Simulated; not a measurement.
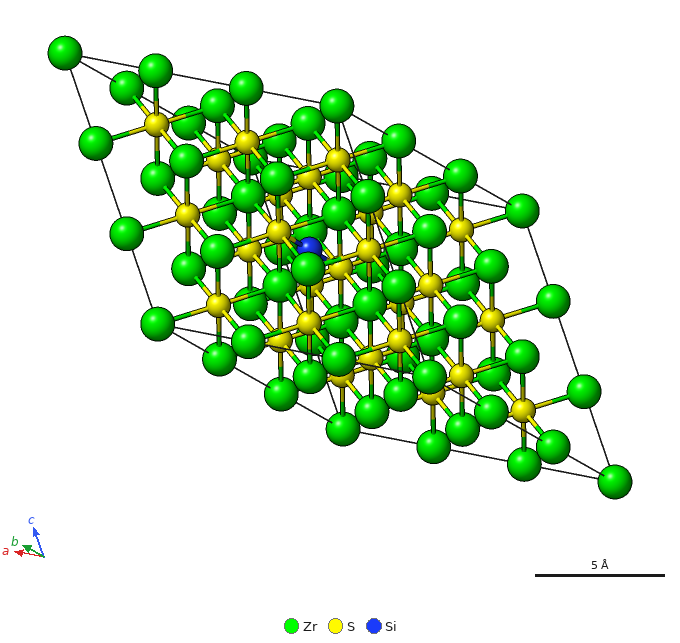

Fig. 1: The structure as given in the input (ball-and-stick view of the cell of the calculation, seen at an oblique angle). An atom can appear more than once, as a periodic image.

## Zr$_{27}$SiS$_{27}$: geometry relaxation (part 1 of 4)

System: Zr$_{27}$SiS$_{27}$ (defect cell, 55 atoms in the cell).
Method: DFT PBE, scalar-relativistic, plane waves, PAW, spin-polarised.

The structure derives from an entry of the Crystallography Open Database.

**The input**
```yaml
crystal:
  lattice:
    - [0.0, 7.875, 7.875]
    - [7.875, 0.0, 7.875]
    - [7.875, 7.875, 0.0]
  atoms:
    - { symbol: Zr, position: [0.0, 0.0, 0.0] }
    - { symbol: Zr, position: [0.0, 0.0, 0.333333] }
    - { symbol: Zr, position: [0.0, 0.0, 0.666667] }
    - { symbol: Zr, position: [0.0, 0.333333, 0.0] }
    - { symbol: Zr, position: [0.0, 0.333333, 0.333333] }
    - { symbol: Zr, position: [0.0, 0.333333, 0.666667] }
    - { symbol: Zr, position: [0.0, 0.666667, 0.0] }
    - { symbol: Zr, position: [0.0, 0.666667, 0.333333] }
    - { symbol: Zr, position: [0.0, 0.666667, 0.666667] }
    - { symbol: Zr, position: [0.333333, 0.0, 0.0] }
    - { symbol: Zr, position: [0.333333, 0.0, 0.333333] }
    - { symbol: Zr, position: [0.333333, 0.0, 0.666667] }
    - { symbol: Zr, position: [0.333333, 0.333333, 0.0] }
    - { symbol: Zr, position: [0.333333, 0.333333, 0.333333] }
    - { symbol: Zr, position: [0.333333, 0.333333, 0.666667] }
    - { symbol: Zr, position: [0.333333, 0.666667, 0.0] }
    - { symbol: Zr, position: [0.333333, 0.666667, 0.333333] }
    - { symbol: Zr, position: [0.3344254698, 0.6654230682, 0.6678183503], spin: 0.5 }
    - { symbol: Zr, position: [0.666667, 0.0, 0.0] }
    - { symbol: Zr, position: [0.666667, 0.0, 0.333333] }
    - { symbol: Zr, position: [0.666667, 0.0, 0.666667] }
    - { symbol: Zr, position: [0.666667, 0.333333, 0.0] }
    - { symbol: Zr, position: [0.666667, 0.333333, 0.333333] }
    - { symbol: Zr, position: [0.666667, 0.333333, 0.666667] }
    - { symbol: Zr, position: [0.666667, 0.666667, 0.0] }
    - { symbol: Zr, position: [0.6573694012, 0.675021909, 0.3359438911], spin: 0.5 }
    - { symbol: Zr, position: [0.666667, 0.666667, 0.666667] }
    - { symbol: S, position: [0.166667, 0.166667, 0.166667] }
    - { symbol: S, position: [0.166667, 0.166667, 0.5] }
    - { symbol: S, position: [0.166667, 0.166667, 0.833333] }
    - { symbol: S, position: [0.166667, 0.5, 0.166667] }
    - { symbol: S, position: [0.166667, 0.5, 0.5] }
    - { symbol: S, position: [0.166667, 0.5, 0.833333] }
    - { symbol: S, position: [0.166667, 0.833333, 0.166667] }
    - { symbol: S, position: [0.166667, 0.833333, 0.5] }
    - { symbol: S, position: [0.166667, 0.833333, 0.833333] }
    - { symbol: S, position: [0.5, 0.166667, 0.166667] }
    - { symbol: S, position: [0.5, 0.166667, 0.5] }
    - { symbol: S, position: [0.5, 0.166667, 0.833333] }
    - { symbol: S, position: [0.5, 0.5, 0.166667] }
    - { symbol: S, position: [0.497935471, 0.4998339373, 0.4995069323], spin: 0.5 }
    - { symbol: S, position: [0.5, 0.5, 0.833333] }
    - { symbol: S, position: [0.5, 0.833333, 0.166667] }
    - { symbol: S, position: [0.4975497971, 0.8309849197, 0.5051860005], spin: 0.5 }
    - { symbol: S, position: [0.5, 0.833333, 0.833333] }
    - { symbol: S, position: [0.833333, 0.166667, 0.166667] }
    - { symbol: S, position: [0.833333, 0.166667, 0.5] }
    - { symbol: S, position: [0.833333, 0.166667, 0.833333] }
    - { symbol: S, position: [0.833333, 0.5, 0.166667] }
    - { symbol: S, position: [0.833333, 0.5, 0.5] }
    - { symbol: S, position: [0.833333, 0.5, 0.833333] }
    - { symbol: S, position: [0.833333, 0.833333, 0.166667] }
    - { symbol: S, position: [0.833333, 0.833333, 0.5] }
    - { symbol: S, position: [0.833333, 0.833333, 0.833333] }
    - { symbol: Si, position: [0.4982874757, 0.6664417519, 0.5015176448], spin: 0.5 }
magnetization:
  spin_polarized: true
basis:
  ecutwfc: 420
  fft_grid_basis: typed
kpoints:
  mp_grid: { grid: [1, 1, 1] }
hamiltonian:
  xc: pbe
  pseudopotentials: { kind: paw }
scf:
  occupations: { method: gaussian, width: 0.05 }
output:
  forces: true
  stress: false
  eigenvalues: false
  bader: false
  write_density: false
  volumetric_format: npy
  populations: true
relax:
  adjacent_minimum: "off"
  max_steps: 30
  f_tol: 0.05
```

Command:
```bash
dft run input.yaml --threads 8 --pin off --max-ram 16384MiB --backend cpu --events-out ev --progress --plain --runs-dir out
```

**What the program printed**
```
settings of this run that can trade accuracy for cost: output.eigenvalues: false. Do not mix this run's numbers with those of runs without the same settings; the input reference describes each key
Engine: dft, x86_64-unknown-linux-gnu
Pseudopotentials: kind: paw
Pseudopotential: Zr, paw, valence charge 12, recommended cutoff 420 eV (normal), Zr.paw
Pseudopotential: S, paw, valence charge 6, recommended cutoff 420 eV (normal), S.paw
Pseudopotential: Si, paw, valence charge 4, recommended cutoff 420 eV (normal), Si.paw
Functional definition: PBE
  parameter kappa = 0.804
  parameter beta = 0.06672455060314922
  exchange = pbe_x(kappa = kappa, mu = beta*pi^2/3)
  correlation = pbe_c(beta = beta)
Crystal: 55 atoms, lattice volume = 976.746 Å³
Basis set: ecut = 420 eV, 19195 PW (Γ), exchange–correlation on 150×150×150 points (8 copies of the dense FFT grid, shifted against one another)
Bands: 302, of which v1, the nominal top of the filled ones, is band 245 counted from 1 (244 counted from 0)
Symmetry: 1 space group operations
Space group: P1 (ITA 1), of the structure as read, at distance tolerance 9.9e-5 Å
Magnetic group: BNS 1.1 (UNI 1), of the structure as read, at distance tolerance 9.9e-5 Å
k-points: 1
Non-local potential: Zr, projectors of the file, l = 0: 3, l = 1: 2, l = 2: 2, l = 3: 2
Non-local potential: S, projectors of the file, l = 0: 2, l = 1: 2, l = 2: 2
Non-local potential: Si, projectors of the file, l = 0: 2, l = 1: 2, l = 2: 2
PAW form: soft (Blöchl's): semilocal exchange-correlation on the pseudo side does not see the compensation charge
PAW one-centre angular grid: Zr, 590 points (default); XC on 64 Gauss nodes
PAW one-centre angular grid: S, 110 points (default); XC on 64 Gauss nodes
PAW one-centre angular grid: Si, 110 points (default); XC on 64 Gauss nodes
Initial density: superposition of atomic densities (chi_scale 0.1, normalization cell, long waves kept (reshape's long-wave potential 0.01 eV rms))
Starting moments: Σ|m| = 2.5 μB on 5 of 55 sites
Initial wavefunctions: pseudopotential atomic-orbital guess
Functional: x = pbe(κ = 0.804, μ = 0.2195149727645171), c = pbe(β = 0.06672455060314922)
SCF iter   1: F=—  HF=-137994.087881 eV  |F-HF|=—  |Δ(HF+E_count)|=         —  Δρ=1.87e-2 (↑1.84e-2 ↓1.87e-2)  dr2=2.75e1  dr2_m=1.16e-1  M=1.030 μB ∫|m|=1.436 μB  β_m=0.30  ethr=3.10e-3  ⟨swp⟩=6.0  Hψ=2679  notcnv=0
Mixer restart at iter 1: flushing history
preconditioner: auto → Kerker (q_TF=auto, 2.432 Å⁻¹)  [metal: Δε(μ)=0.041 eV  Ē_g=7.438 eV  σ=0.050 eV  W_gap=0.40  n_scr=258 (ndim 8)  ℏωp=19.7 eV  f_vac=0.000  D(μ)=47.98/eV (n_scr^D=410)]
spin=Collinear: Kerker preconditioning applied to the charge; magnetization (m = ρ↑ − ρ↓) channel mixes plain (no charge-response kernel on spin).
SCF iter   2: F=—  HF=-137999.996642 eV  |F-HF|=—  |Δ(HF+E_count)|=    5.91e0  Δρ=1.43e-2 (↑1.31e-2 ↓1.43e-2)  dr2=1.83e1  dr2_m=6.90e-2  M=0.654 μB ∫|m|=1.209 μB  β_m=0.65  ethr=3.10e-3  ⟨swp⟩=2.0  Hψ=945  notcnv=0  defer=28
SCF iter   3: F=—  HF=-138007.098047 eV  |F-HF|=—  |Δ(HF+E_count)|=    7.10e0  Δρ=3.86e-3 (↑3.26e-3 ↓3.86e-3)  dr2=2.58e0  dr2_m=4.39e-3  M=0.139 μB ∫|m|=0.666 μB  β_m=0.69  ethr=3.10e-3  ⟨swp⟩=3.0  Hψ=1175  notcnv=0  defer=66
SCF iter   4: F=—  HF=-138006.862841 eV  |F-HF|=—  |Δ(HF+E_count)|=   2.35e-1  Δρ=2.67e-3 (↑2.67e-3 ↓2.38e-3)  dr2=7.46e-1  dr2_m=1.10e-3  M=0.201 μB ∫|m|=0.505 μB  β_m=0.66  ethr=5.26e-4  ⟨swp⟩=2.0  Hψ=787  notcnv=0  defer=66
SCF iter   5: F=—  HF=-138007.214118 eV  |F-HF|=—  |Δ(HF+E_count)|=   3.51e-1  Δρ=1.38e-3 (↑1.38e-3 ↓1.08e-3)  dr2=1.52e-1  dr2_m=5.93e-4  M=0.188 μB ∫|m|=0.444 μB  β_m=0.83  ethr=1.52e-4  ⟨swp⟩=2.0  Hψ=938  notcnv=0  defer=66
preconditioner: auto → Resta (q_TF=auto, 2.432 Å⁻¹)  ε∞=7.5  [insulator: Δε(μ)=0.062 eV  Ē_g=7.702 eV  σ=0.050 eV  W_gap=0.62  n_scr=258 (ndim 8)  ℏωp=19.7 eV  f_vac=0.000  D(μ)=37.84/eV (n_scr^D=330)  ε∞_Penn≈7.5]
spin=Collinear: Resta preconditioning applied to the charge; magnetization (m = ρ↑ − ρ↓) channel mixes plain (no charge-response kernel on spin).
SCF iter   6: F=—  HF=-138007.294710 eV  |F-HF|=—  |Δ(HF+E_count)|=         —  Δρ=1.41e-3 (↑1.41e-3 ↓1.41e-3)  dr2=4.68e-1  dr2_m=8.09e-4  M=0.119 μB ∫|m|=0.303 μB  β_m=0.83  ethr=3.10e-5  ⟨swp⟩=2.0  Hψ=1092  notcnv=0  defer=66
SCF iter   7: F=—  HF=-138007.410062 eV  |F-HF|=—  |Δ(HF+E_count)|=   1.15e-1  Δρ=3.26e-3 (↑3.26e-3 ↓3.26e-3)  dr2=2.76e0  dr2_m=1.34e-4  M=0.099 μB ∫|m|=0.218 μB  β_m=0.54  ethr=3.10e-5  ⟨swp⟩=2.0  Hψ=956  notcnv=0  defer=66  recentre
SCF iter   8: F=—  HF=-138007.272400 eV  |F-HF|=—  |Δ(HF+E_count)|=   1.38e-1  Δρ=3.22e-4 (↑2.50e-4 ↓3.22e-4)  dr2=1.25e-2  dr2_m=2.50e-4  M=0.097 μB ∫|m|=0.228 μB  β_m=0.49  ethr=3.10e-5  ⟨swp⟩=2.0  Hψ=868  notcnv=0  defer=66
SCF iter   9: F=—  HF=-138007.272479 eV  |F-HF|=—  |Δ(HF+E_count)|=   7.90e-5  Δρ=1.71e-4 (↑1.39e-4 ↓1.71e-4)  dr2=8.56e-4  dr2_m=1.54e-4  M=0.089 μB ∫|m|=0.203 μB  β_m=0.62  ethr=2.55e-6  ⟨swp⟩=2.0  Hψ=642  notcnv=0  defer=66
SCF iter  10: F=—  HF=-138007.272919 eV  |F-HF|=—  |Δ(HF+E_count)|=   4.40e-4  Δρ=1.05e-4 (↑1.05e-4 ↓9.58e-5)  dr2=9.64e-4  dr2_m=5.12e-5  M=0.068 μB ∫|m|=0.150 μB  β_m=0.54  ethr=1.75e-7  ⟨swp⟩=2.0  Hψ=979  notcnv=0  defer=66
SCF iter  11: F=—  HF=-138007.272945 eV  |F-HF|=—  |Δ(HF+E_count)|=   2.60e-5  Δρ=6.06e-5 (↑5.23e-5 ↓6.06e-5)  dr2=1.58e-4  dr2_m=2.07e-5  M=0.055 μB ∫|m|=0.118 μB  β_m=0.57  ethr=1.75e-7  ⟨swp⟩=2.0  Hψ=735  notcnv=0  defer=66
SCF iter  12: F=—  HF=-138007.272974 eV  |F-HF|=—  |Δ(HF+E_count)|=   2.89e-5  Δρ=3.66e-5 (↑3.66e-5 ↓3.33e-5)  dr2=6.48e-5  dr2_m=8.30e-6  M=0.043 μB ∫|m|=0.088 μB  β_m=0.58  ethr=3.23e-8  ⟨swp⟩=2.0  Hψ=972  notcnv=0  defer=66
SCF iter  13: F=—  HF=-138007.272991 eV  |F-HF|=—  |Δ(HF+E_count)|=   1.63e-5  Δρ=2.49e-5 (↑2.33e-5 ↓2.49e-5)  dr2=4.31e-5  dr2_m=3.45e-6  M=0.033 μB ∫|m|=0.066 μB  β_m=0.55  ethr=1.32e-8  ⟨swp⟩=2.0  Hψ=904  notcnv=0  defer=66
SCF iter  14: F=—  HF=-138007.273000 eV  |F-HF|=—  |Δ(HF+E_count)|=   8.89e-6  Δρ=1.78e-5 (↑1.78e-5 ↓1.15e-5)  dr2=8.91e-6  dr2_m=1.52e-6  M=0.026 μB ∫|m|=0.049 μB  β_m=0.60  ethr=8.80e-9  ⟨swp⟩=2.0  Hψ=885  notcnv=0  defer=66
SCF iter  15: F=—  HF=-138007.273005 eV  |F-HF|=—  |Δ(HF+E_count)|=   5.88e-6  Δρ=1.17e-5 (↑7.93e-6 ↓1.17e-5)  dr2=5.46e-6  dr2_m=5.82e-7  M=0.019 μB ∫|m|=0.034 μB  β_m=0.60  ethr=1.82e-9  ⟨swp⟩=1.0  Hψ=1663  notcnv=0
SCF iter  16: F=-138007.273006 eV  HF=-138007.273007 eV  |F-HF|=1.13e-6  |Δ(HF+E_count)|=   1.90e-6  Δρ=6.75e-6 (↑6.03e-6 ↓6.75e-6)  dr2=1.78e-6  dr2_m=2.82e-7  M=0.014 μB ∫|m|=0.024 μB  ethr=1.11e-9  ⟨swp⟩=2.0  Hψ=1102  notcnv=0
WARN: the starting moments were not kept: the SCF closed with an absolute magnetisation of 2.4e-2 μB, where they sum to 2.5 μB in size (5 sites). That is at most 0.1 of that sum. Measured as dr2_m measures the in/out step, that magnetisation stands 3.7e-6 eV from none, at or under the dr2_threshold of 6.3e-5 eV: it is no larger than a step whose dr2_m would equal this threshold. The system may hold no moment; this SCF shows only that its start led to no more than that. To try another start: raise the starting moments (crystal.atoms[].spin, magnetization.per_species, magnetization.initial_magnetization, or on a non-collinear deck that types none of these the spinor_matrix: blocks that start its atoms; where the total moment is fixed, keep their sum and leave initial_magnetization as it is; typed ones take the place of any that the run laid by itself, positive ones on a crystal's lanthanoids without a Hubbard term where scf.initial_density.shell_occupations: [] is typed) or, if the notice of its spin-set hold's release reads "site moments contracting" or "site moments show no strong build", lengthen the hold (scf.mixing.spin_hold: { on: { confirm: 4 } }). Each may lead to a state that holds a moment. A second SCF, from the converged charge density, with the starting moments and any scf.initial_density.shell_occupations laid on it anew, would have followed, and was not run: the deck does not ask for one (magnetization.retry_lost_moments is false, the default). To let it run, set magnetization.retry_lost_moments: true and run the deck again, where that key's refused combinations let it; where memory then withholds it, that run's warning says so.
SCF 1 converged in 16 iterations: F = -138007.273006 eV  dr2 = 1.78e-6
  greatest PAW one-centre occupation: 0.996 electrons in one spin orbital (limit 2), on the Zr atom at site 25 (counted from 0), in its partial waves of l = 0
relax step   1: F+E_penalty+E_count = -138007.27300618 eV  Δ(F+E_penalty+E_count) = +0.000e0 eV  max|allowed force component| = 1.606e1 eV/Å  Δτ_max = 0.0000 Å  (16 SCF iters, dr2 threshold 6.25e-5 eV, accepted)
Initial density: handed on by an earlier stage of this run
Starting moments: Σ|m| = 2.5 μB on 5 of 55 sites; this step starts from the density that it was given
Initial wavefunctions: those handed on with the density
iter 1 solved again at ethr=1.11e-3 eV; its pass at ethr=3.10e-3 eV (dr2=5.43e0 eV) is discarded
```

The run behind this (55 atoms in its input) took 3.1 min (wall time) on 8 threads of Intel Xeon Platinum 8488C (Sapphire Rapids), with a peak memory of 2.5 GiB. The host was shared, and the program was a development build.
